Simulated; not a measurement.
**Geometry relaxation of LaGa3Cu (part 1 of 2)**

System: LaGa3Cu (5 atoms in the cell).
Method: DFT PBE, scalar-relativistic, plane waves, PAW, no spin polarisation.

The structure derives from an entry of the Crystallography Open Database. It belongs to a series of runs on one base structure; here: Eu -> La on all its sites, cell and atoms relaxed. Figures and captions count atoms from 1; the log counts them from 0 in places.

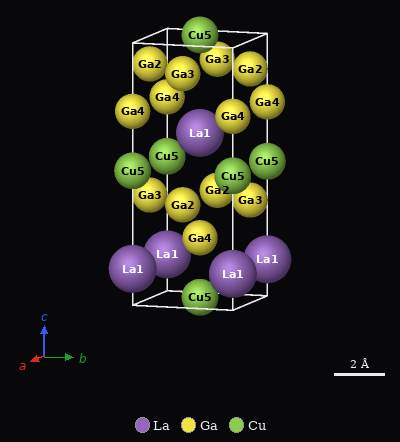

**Figure 1.** The starting structure (spheres-only view of the cell 2 times as large as that of the calculation, set on its symmetry axes, seen slightly off an axis; atoms are numbered from 1 in the order of the input). An atom can appear more than once, as a periodic image.

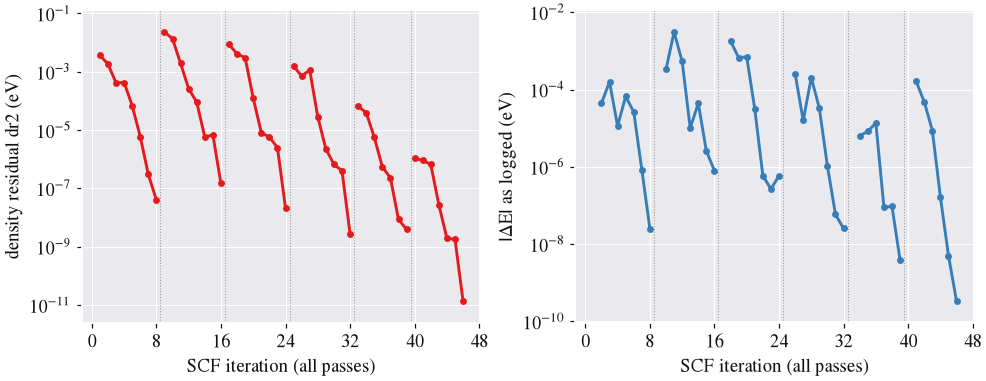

**Figure 2.** Convergence of the self-consistent field: density residual dr2 and size of the energy change against the SCF iteration. The dotted lines part the SCF passes of the relaxation: geometry steps, rejected trials and re-solves on a re-selected basis. The 6 passes take 7 to 8 iterations each, 46 in all.

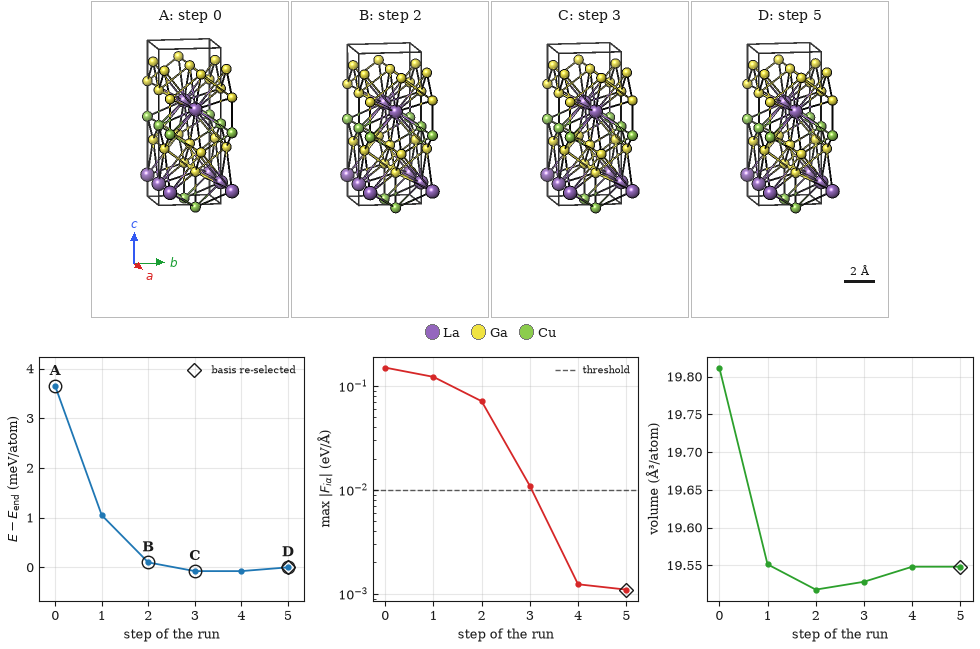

**Figure 3.** Frames of the relaxation (ball-and-stick view of the cell 2 times as large as that of the calculation, set on its symmetry axes, repeated 2 × 1 × 1, seen slightly off an axis) above the curves, on which the letters mark them (the first geometry is step 0 here and step 1 in the log).

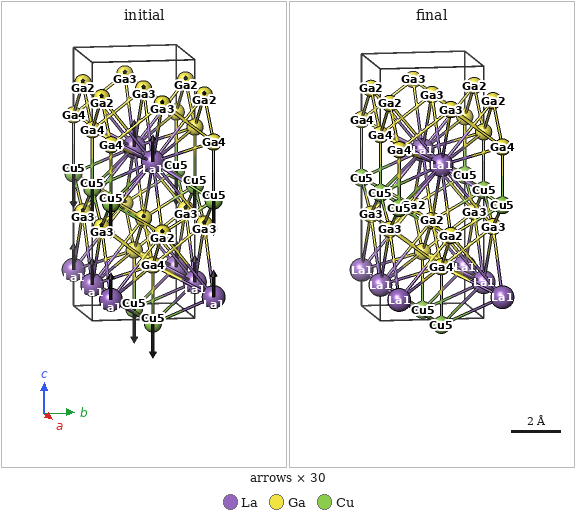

**Figure 4.** Before (left) and after (right) the relaxation, at one scale (ball-and-stick view of the cell 2 times as large as that of the calculation, set on its symmetry axes, repeated 2 × 1 × 1, seen slightly off an axis). The black arrows give the displacements (without the part carried along by the change of the cell), magnified 30 times. After 4 geometry steps the energy has fallen by 3.7 meV per atom. Largest force component: 0.15 eV/Å at the start, 0.0011 eV/Å at the end. The pressure goes from −1.13 to −0.01 GPa. The atom that moves furthest relative to the cell is Cu5 (0.049 Å). By element the largest moves are Cu 0.049 Å, La 0.038 Å, Ga 0.006 Å. The drawn cell changes as follows: a = b 4.295 → 4.320 Å (+0.6 %), c 10.742 → 10.476 Å (−2.5 %); the volume changes by −1.3 %. Distances before and after: La1–Ga2 3.468 → 3.398 Å, La1–Cu5 3.326 → 3.365 Å, Ga2–Cu5 2.505 → 2.472 Å, Ga4–Cu5 2.435 → 2.422 Å. The space group stays I4mm (No. 107). A last SCF at the same geometry on a re-selected plane-wave basis shifts the energy by +0.1 meV per atom. (Atoms are counted from 1 in the order of the input.)

These pictures come from the run below.

Input
```yaml
crystal:
  lattice:
    - [-2.1473225337, 2.1473225337, 5.3708574351]
    - [2.1473225337, -2.1473225337, 5.3708574351]
    - [2.1473225337, 2.1473225337, -5.3708574351]
  atoms:
    - { symbol: La, position: [0.1389914669, 0.1389914669, 0.0] }
    - { symbol: Ga, position: [0.8925142203, 0.3925142203, 0.5] }
    - { symbol: Ga, position: [0.3925142203, 0.8925142203, 0.5] }
    - { symbol: Ga, position: [0.7393466017, 0.7393466017, 0.0] }
    - { symbol: Cu, position: [0.5126334909, 0.5126334909, 0.0] }
basis:
  ecutwfc: 420
kpoints:
  mp_grid: { grid: [10, 10, 10] }
hamiltonian:
  xc: pbe
scf:
  occupations: { method: gaussian, width: 0.05 }
output:
  forces: true
  stress: true
  eigenvalues: true
relax:
  adjacent_minimum: "off"
  f_tol: 0.01
  max_steps: 50
  cell: { stress_tol: 0.1 }
```

Run as:
```bash
dft run input.yaml --threads 8 --pin off --max-ram 14336MiB --backend cpu --events-out ev --progress --plain --runs-dir out
```

The program's output
```
basis.fft_grid_basis auto: the FFT boxes are laid along the combinations [[1, 0, 1], [0, 1, 1], [0, 0, 1]] of the cell's own vectors, 4.295, 4.295 and 6.170 Å long. The dense box has 30×30×45 points. Along the cell's own vectors, as sized, it would have 45×45×45, 2.25 times as many. Of the 8 symmetry operations that the crystal satisfies within crystal.symmetry.tolerance (time reversal apart; of a slab, those that keep its plane) the dense box along the cell's own vectors carries 8, and the one as laid loses 6 of those. basis.fft_grid_basis: typed keeps the cell's own vectors: state it where this run's energies or levels are differenced outside the engine with another run's, or held beside a run that keeps those vectors.
Engine: dft, aarch64-unknown-linux-gnu
Pseudopotentials: kind: paw
Pseudopotential: La, paw, valence charge 11, recommended cutoff 420 eV (normal), La.paw
Pseudopotential: Ga, paw, valence charge 13, recommended cutoff 420 eV (normal), Ga.paw
Pseudopotential: Cu, paw, valence charge 19, recommended cutoff 420 eV (normal), Cu.paw
Functional definition: PBE
  parameter kappa = 0.804
  parameter beta = 0.06672455060314922
  exchange = pbe_x(kappa = kappa, mu = beta*pi^2/3)
  correlation = pbe_c(beta = beta)
Crystal: 5 atoms, lattice volume = 99.060 Å³
Basis set: ecut = 420 eV, 1945 PW (Γ), FFT grids on a1+a3, a2+a3, a3, exchange–correlation on 60×60×90 points (8 copies of the dense FFT grid, shifted against one another)
Bands: 42, of which v1, the nominal top of the filled ones, is band 35 counted from 1 (34 counted from 0)
Symmetry: 8 space group operations
Space group: I4mm (ITA 107), of the structure as read, at distance tolerance 4.6e-5 Å
k-points: 102 of 1000 (time reversal used)
Non-local potential: La, projectors of the file, l = 0: 3, l = 1: 2, l = 2: 2, l = 3: 3
Non-local potential: Ga, projectors of the file, l = 0: 2, l = 1: 2, l = 2: 3, l = 3: 1
Non-local potential: Cu, projectors of the file, l = 0: 3, l = 1: 2, l = 2: 3, l = 3: 1
PAW form: soft (Blöchl's): semilocal exchange-correlation on the pseudo side does not see the compensation charge
PAW one-centre angular grid: La, 590 points (default); XC on 64 Gauss nodes
PAW one-centre angular grid: Ga, 590 points (default); XC on 64 Gauss nodes
PAW one-centre angular grid: Cu, 590 points (default); XC on 64 Gauss nodes
Initial density: superposition of atomic densities (neutral atoms: chi_scale 0, normalization atom), corrected by the library's trained network
Initial wavefunctions: pseudopotential atomic-orbital guess
Functional: x = pbe(κ = 0.804, μ = 0.2195149727645171), c = pbe(β = 0.06672455060314922)
SCF iter   1: F=—  HF=-24227.079340 eV  |F-HF|=—  |Δ(HF+E_count)|=         —  Δρ=1.56e-3  dr2=3.66e-3  ethr=1.77e-3  ⟨swp⟩=6.0  Hψ=14954  notcnv=0
preconditioner: auto → Kerker (q_TF=auto, 2.569 Å⁻¹)  [metal: Δε(μ)=0.016 eV  Ē_g=12.158 eV  σ=0.050 eV  W_gap=0.17  n_scr=32 (ndim 8)  ℏωp=28.7 eV  f_vac=0.000  D(μ)=1.93/eV (n_scr^D=10)]
SCF iter   2: F=—  HF=-24227.079296 eV  |F-HF|=—  |Δ(HF+E_count)|=   4.40e-5  Δρ=1.01e-3  dr2=1.85e-3  ethr=5.31e-6  ⟨swp⟩=3.0  Hψ=8688  notcnv=0  defer=2
SCF iter   3: F=—  HF=-24227.079138 eV  |F-HF|=—  |Δ(HF+E_count)|=   1.58e-4  Δρ=7.90e-4  dr2=4.19e-4  ethr=2.68e-6  ⟨swp⟩=2.0  Hψ=5216  notcnv=0  defer=2
SCF iter   4: F=—  HF=-24227.079126 eV  |F-HF|=—  |Δ(HF+E_count)|=   1.14e-5  Δρ=8.26e-4  dr2=4.28e-4  ethr=6.07e-7  ⟨swp⟩=2.0  Hψ=7533  notcnv=0  defer=2
SCF iter   5: F=—  HF=-24227.079060 eV  |F-HF|=—  |Δ(HF+E_count)|=   6.61e-5  Δρ=3.28e-4  dr2=6.95e-5  ethr=6.07e-7  ⟨swp⟩=2.0  Hψ=4587  notcnv=0  defer=2
SCF iter   6: F=—  HF=-24227.079034 eV  |F-HF|=—  |Δ(HF+E_count)|=   2.66e-5  Δρ=9.55e-5  dr2=6.02e-6  ethr=1.01e-7  ⟨swp⟩=2.0  Hψ=7259  notcnv=0  defer=2
SCF iter   7: F=—  HF=-24227.079033 eV  |F-HF|=—  |Δ(HF+E_count)|=   8.52e-7  Δρ=1.72e-5  dr2=3.02e-7  ethr=8.73e-9  ⟨swp⟩=2.0  Hψ=6058  notcnv=0  defer=3
SCF iter   8: F=-24227.079033 eV  HF=-24227.079033 eV  |F-HF|=3.66e-8  |Δ(HF+E_count)|=   2.52e-8  Δρ=6.23e-6  dr2=4.02e-8  ethr=1.45e-10  ⟨swp⟩=8.5  Hψ=18608  notcnv=0
SCF 1 converged in 8 iterations: F = -24227.079033 eV  dr2 = 4.02e-8
  greatest PAW one-centre occupation: 1.000 electrons in one spin orbital (limit 2), on the Cu atom at site 4 (counted from 0), in its partial waves of l = 0
relax step   1: F+E_penalty+E_count = -24227.07903292 eV  Δ(F+E_penalty+E_count) = +0.000e0 eV  max|allowed force component| = 1.502e-1 eV/Å  Δτ_max = 0.0000 Å  P = -1.126 GPa  Ω = 99.060 Å³  (8 SCF iters, dr2 threshold 1.00e-7 eV, accepted)
Crystal: 5 atoms, lattice volume = 97.756 Å³
Basis set: ecut = 420 eV, 1897 PW (Γ), FFT grids on a1+a3, a2+a3, a3, exchange–correlation on 60×60×90 points (8 copies of the dense FFT grid, shifted against one another)
Initial density: handed on by an earlier stage of this run
Initial wavefunctions: those handed on with the density
iter 1 solved again at ethr=3.32e-5 eV; its pass at ethr=3.10e-3 eV (dr2=2.29e-2 eV) is discarded
SCF iter   1: F=—  HF=-24227.095990 eV  |F-HF|=—  |Δ(HF+E_count)|=         —  Δρ=4.98e-3  dr2=2.32e-2  ethr=3.32e-5  ⟨swp⟩=1.3  Hψ=20452  notcnv=0
preconditioner: auto → Kerker (q_TF=auto, 2.574 Å⁻¹)  [metal: Δε(μ)=0.017 eV  Ē_g=12.192 eV  σ=0.050 eV  W_gap=0.19  n_scr=32 (ndim 8)  ℏωp=28.8 eV  f_vac=0.000  D(μ)=2.17/eV (n_scr^D=10)]
SCF iter   2: F=—  HF=-24227.095659 eV  |F-HF|=—  |Δ(HF+E_count)|=   3.31e-4  Δρ=5.06e-3  dr2=1.36e-2  ethr=3.32e-5  ⟨swp⟩=2.0  Hψ=8358  notcnv=0
SCF iter   3: F=—  HF=-24227.092581 eV  |F-HF|=—  |Δ(HF+E_count)|=   3.08e-3  Δρ=1.08e-3  dr2=1.94e-3  ethr=1.97e-5  ⟨swp⟩=2.0  Hψ=5893  notcnv=0
SCF iter   4: F=—  HF=-24227.092050 eV  |F-HF|=—  |Δ(HF+E_count)|=   5.32e-4  Δρ=5.14e-4  dr2=2.63e-4  ethr=2.81e-6  ⟨swp⟩=2.0  Hψ=6486  notcnv=0
SCF iter   5: F=—  HF=-24227.092060 eV  |F-HF|=—  |Δ(HF+E_count)|=   1.01e-5  Δρ=3.55e-4  dr2=9.07e-5  ethr=3.81e-7  ⟨swp⟩=2.0  Hψ=7465  notcnv=0
SCF iter   6: F=—  HF=-24227.092016 eV  |F-HF|=—  |Δ(HF+E_count)|=   4.39e-5  Δρ=5.57e-5  dr2=5.75e-6  ethr=1.31e-7  ⟨swp⟩=2.0  Hψ=6819  notcnv=0
SCF iter   7: F=—  HF=-24227.092019 eV  |F-HF|=—  |Δ(HF+E_count)|=   2.57e-6  Δρ=9.59e-5  dr2=6.92e-6  ethr=8.34e-9  ⟨swp⟩=2.0  Hψ=7038  notcnv=0
SCF iter   8: F=-24227.092018 eV  HF=-24227.092018 eV  |F-HF|=1.37e-8  |Δ(HF+E_count)|=   8.00e-7  Δρ=1.43e-5  dr2=1.48e-7  ethr=7.25e-10  ⟨swp⟩=6.3  Hψ=20078  notcnv=0
SCF 2 converged in 8 iterations: F = -24227.092018 eV  dr2 = 1.48e-7
relax step   2: F+E_penalty+E_count = -24227.09201772 eV  Δ(F+E_penalty+E_count) = -1.298e-2 eV  max|allowed force component| = 1.224e-1 eV/Å  Δτ_max = 0.0147 Å  P = -0.129 GPa  Ω = 97.756 Å³  energy of the carried Pulay correction = +3.501e-4 eV  (8 SCF iters, dr2 threshold 5.00e-7 eV, accepted)
Crystal: 5 atoms, lattice volume = 97.589 Å³
Basis set: ecut = 420 eV, 1905 PW (Γ), FFT grids on a1+a3, a2+a3, a3, exchange–correlation on 60×60×90 points (8 copies of the dense FFT grid, shifted against one another)
iter 1 solved again at ethr=1.26e-5 eV; its pass at ethr=3.10e-3 eV (dr2=8.71e-3 eV) is discarded
SCF iter   1: F=—  HF=-24227.099958 eV  |F-HF|=—  |Δ(HF+E_count)|=         —  Δρ=3.69e-3  dr2=8.67e-3  ethr=1.26e-5  ⟨swp⟩=2.1  Hψ=21601  notcnv=0
preconditioner: auto → Kerker (q_TF=auto, 2.575 Å⁻¹)  [metal: Δε(μ)=0.020 eV  Ē_g=12.232 eV  σ=0.050 eV  W_gap=0.21  n_scr=32 (ndim 8)  ℏωp=28.9 eV  f_vac=0.000  D(μ)=2.09/eV (n_scr^D=10)]
SCF iter   2: F=—  HF=-24227.098167 eV  |F-HF|=—  |Δ(HF+E_count)|=   1.79e-3  Δρ=2.60e-3  dr2=4.12e-3  ethr=1.26e-5  ⟨swp⟩=2.0  Hψ=7792  notcnv=0
SCF iter   3: F=—  HF=-24227.097501 eV  |F-HF|=—  |Δ(HF+E_count)|=   6.66e-4  Δρ=2.06e-3  dr2=3.02e-3  ethr=5.97e-6  ⟨swp⟩=2.0  Hψ=7880  notcnv=0
SCF iter   4: F=—  HF=-24227.096800 eV  |F-HF|=—  |Δ(HF+E_count)|=   7.01e-4  Δρ=3.42e-4  dr2=1.24e-4  ethr=4.38e-6  ⟨swp⟩=2.0  Hψ=7652  notcnv=0
SCF iter   5: F=—  HF=-24227.096769 eV  |F-HF|=—  |Δ(HF+E_count)|=   3.11e-5  Δρ=7.98e-5  dr2=8.24e-6  ethr=1.79e-7  ⟨swp⟩=2.0  Hψ=7733  notcnv=0
SCF iter   6: F=—  HF=-24227.096769 eV  |F-HF|=—  |Δ(HF+E_count)|=   5.93e-7  Δρ=8.24e-5  dr2=5.76e-6  ethr=1.19e-8  ⟨swp⟩=2.0  Hψ=6980  notcnv=0
SCF iter   7: F=—  HF=-24227.096768 eV  |F-HF|=—  |Δ(HF+E_count)|=   2.66e-7  Δρ=5.53e-5  dr2=2.53e-6  ethr=8.35e-9  ⟨swp⟩=2.0  Hψ=5908  notcnv=0
SCF iter   8: F=-24227.096768 eV  HF=-24227.096768 eV  |F-HF|=2.34e-8  |Δ(HF+E_count)|=   5.88e-7  Δρ=6.02e-6  dr2=2.14e-8  ethr=7.25e-10  ⟨swp⟩=4.3  Hψ=20113  notcnv=0
the search or the solves at the SCF's close seem to have found levels that the self-consistency loop had missed (the run counts 1). By its estimate they hold under 1e-12 electrons; where the run keeps them, the occupations were computed again with them
SCF 3 converged in 8 iterations: F = -24227.096768 eV  dr2 = 2.14e-8
relax step   3: F+E_penalty+E_count = -24227.09676779 eV  Δ(F+E_penalty+E_count) = -4.750e-3 eV  max|allowed force component| = 7.136e-2 eV/Å  Δτ_max = 0.0280 Å  P = +0.086 GPa  Ω = 97.589 Å³  energy of the carried Pulay correction = +3.954e-4 eV  (8 SCF iters, dr2 threshold 5.00e-7 eV, accepted)
Crystal: 5 atoms, lattice volume = 97.641 Å³
iter 1 solved again at ethr=2.26e-6 eV; its pass at ethr=3.10e-3 eV (dr2=1.56e-3 eV) is discarded
```

The PBE cell relaxation behind this (5 atoms in its input) took 38 s of wall time on 8 threads of Arm Neoverse V2, with a peak memory of 0.77 GiB. The host was shared, so the time is rough. The program was a development build.
